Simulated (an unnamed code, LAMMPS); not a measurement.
## Glassy 62P2O5-33BaO-4SnO2 (mol %) (124 atoms): a reference run and its variants

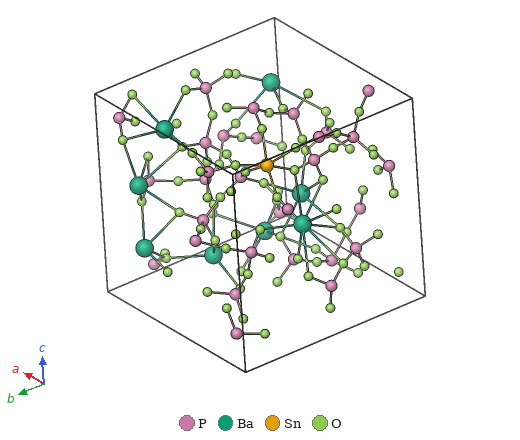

The cell (phosphorus pink, barium teal, tin orange, oxygen green). Bonds to atoms that aren't drawn are left out. Some periodic images of atoms are drawn too.

Density of this cell: 3.12 g/cm³. The cell holds 124 atoms: 30 P, 8 Ba, 1 Sn and 85 O. Cell: a = 12.315 Å, b = 12.315 Å, c = 12.315 Å, α = 90.0°, β = 90.0°, γ = 90.0°. 124 atoms (30 P, 8 Ba, 1 Sn, 85 O) placed at random at 3.14 g/cm³, melted at 4000 K for 10 ps at fixed volume with the Morse and Coulomb pair potential with partial charges (Pedone, Malavasi, Menziani, Cormack and Segre, J. Phys. Chem. B 110, 11780 (2006)). Quenched from 4000 K to 300 K at 50 K/ps and fixed volume, held 10 ps at zero pressure.

Geometry: as in the input.

Reference run: Kohn-Sham DFT, PBE, PAW (set soft_2), plane waves (unnamed code), cutoff 420 eV, Γ point, fixed occupations.

```
r.m.s. force component                           : 1.472 eV/Å
pressure                                         : 1.932 GPa
gap (highest filled to lowest empty level) : 0.9412 eV
SCF cycles                                       : 11
time                                             : 47 s on 4 threads of Arm Neoverse V2, shared host
```

Q: Estimate how much each variant changes the results, and its time and memory.
- functional HSE06
- functional r2SCAN (500 eV)
- functional LDA
- functional PBEsol
- scf.occupations.method = "fermi_dirac" and scf.occupations.width = 0.3

Each row is set against the plane-wave reference (Kohn-Sham DFT, PBE, PAW (set soft_2), plane waves; r.m.s. force component 1.47 eV/Å). Energies are set beside the reference only for runs with its functional, potentials and electron count. Times are for 4 threads of Arm Neoverse V2, shared host. The reference's time includes grids, which some other runs skip.

| run | Δ force, r.m.s. (meV/Å) | share of r.m.s. force (%) | Δ energy (meV/atom) | Δ pressure (GPa) | Δ gap (eV) | cycles | time | host memory (GiB) |
| --- | --- | --- | --- | --- | --- | --- | --- | --- |
| reference | - | - | - | - | - | 11 | 47 s | 2.8 |
| functional HSE06 | 347 | 23.6 | - | -5.31 | 1.71 | 21 | 12 min | 7.0 |
| functional r2SCAN (500 eV) | 260 | 17.7 | - | -4.84 | 0.589 | 11 | 90 s | 5.3 |
| functional LDA | 240 | 16.3 | - | -6.78 | -0.0929 | 11 | 42 s | 2.6 |
| functional PBEsol | 82.9 | 5.63 | - | -2.86 | -0.0371 | 11 | 43 s | 2.9 |
| scf.occupations.method = "fermi_dirac" and scf.occupations.width = 0.3 | 117 | 7.97 | -2.12 | 0.317 | - | 11 | 50 s | 3.0 |

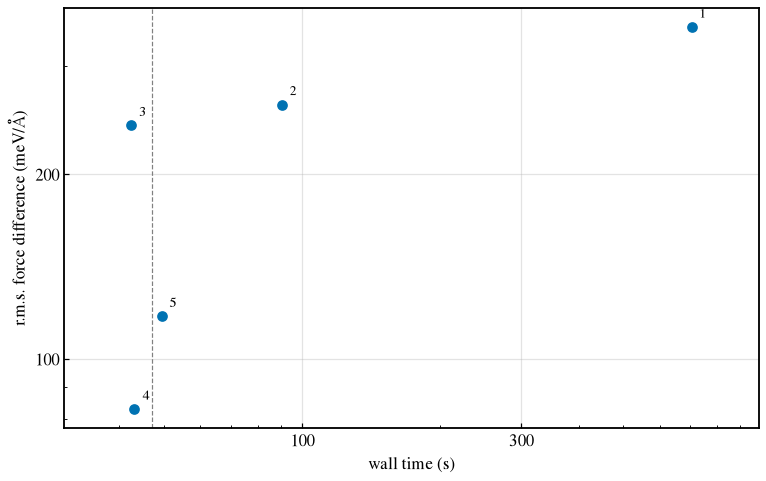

Force difference from the reference against wall time; the dashed line marks the reference's time. Points: 1 functional HSE06; 2 functional r2SCAN (500 eV); 3 functional LDA; 4 functional PBEsol; 5 scf.occupations.method = "fermi_dirac" and scf.occupations.width = 0.3.

Among the changes of functional, dispersion, potentials or spin set against this reference, functional HSE06 moves the forces most, by 347 meV/Å r.m.s. (24 %). The setting scf.occupations.method = "fermi_dirac" and scf.occupations.width = 0.3 changes forces by 117 meV/Å r.m.s. The gap changes by +1.71 eV with HSE06. 

[Logs are printed without paths, hosts, clocks, repeated set-up lines and the standing remarks that a program may print on its own settings, such as how far it seeks lower states.]

[Hosts, paths, dates, database ids (printed as entryN), source tags and the programs' standing remarks are cut or masked in the printed files.]
